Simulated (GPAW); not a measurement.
# Band structure of KF

KF in the cubic space group Pm3̄m, with a = 3.259 Å. The bands below were taken from an LDA calculation by GPAW (a plane-wave cutoff of 600 eV). Dots are the computed points. Zero is the top of the valence band.

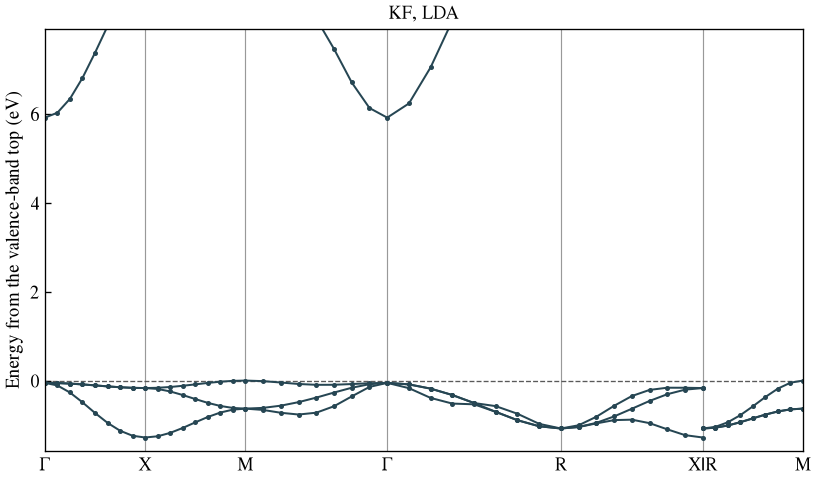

## Questions

1. Where on the path is the highest filled state?
2. Where does the lowest empty state lie?
3. Is the gap on this path direct, and how large is it?

## Answers

1. At M.
2. At Γ.
3. Indirect, 5.92 eV; the smallest vertical gap is 5.97 eV.

Gaps from LDA tend to fall short of measured ones, often by a third or more. KF normally takes another structure (Fm3̄m).

Measured cost of this study's runs, whether or not they are used above (GPAW, LDA, KF, 2 atoms, cutoff 600 eV), all on 4 MPI ranks of Arm Neoverse V1, shared host:

| run | k-mesh | wall time |
| --- | --- | --- |
| SCF | 8×8×8 | 5 s |
| bands | – | 5.4 s |

Each time is that of one step. Some steps read the files of earlier runs, which need not all be listed here.
